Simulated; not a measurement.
# Relaxation around S on the Cd site in CdS

S on the Cd site in CdS, a crystal with space group P6₃mc: charge state +1, in a supercell of 72 atoms whose total spin moment was set to 1 μB. The atoms were relaxed with r²SCAN.

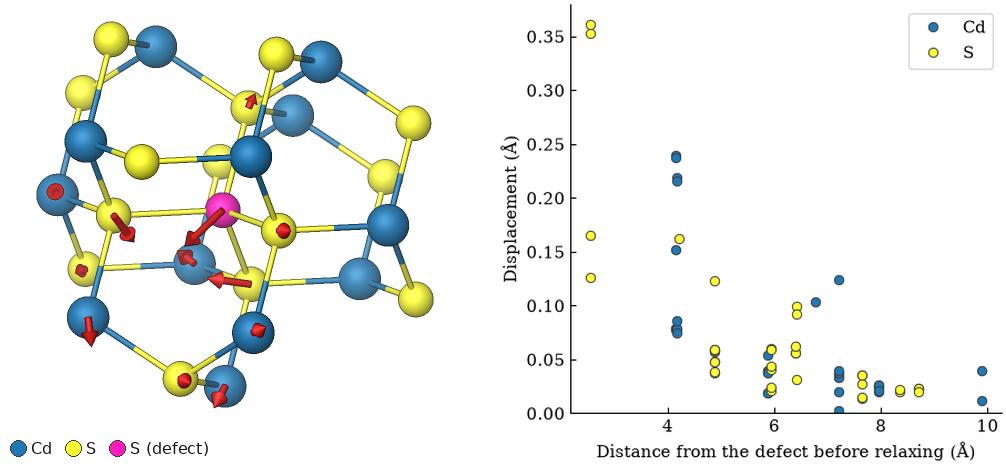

Left: the surroundings of the defect before relaxing, with arrows 3 times as long as the displacements. Right: how far each other atom moves.

The nearest neighbours of the S atom are four S. Some of them move toward it and others away: S from 2.54–2.55 Å to 2.09–3.00 Å. S itself leaves the site's centre by 0.46 Å. The largest displacement of another atom is 0.36 Å; beyond 6.2 Å, half the shortest distance between a defect and its periodic image, no atom moves by more than 0.13 Å.

Measured cost: 44 s on 1 × NVIDIA H100 80GB HBM3 with 6 threads of AMD EPYC 7R13 (Zen 3), shared host (relaxation of atoms, r2SCAN, spin-polarised, Cd35S37, 72 atoms, charge +1, k-mesh 1×1×1, cutoff 500 eV).
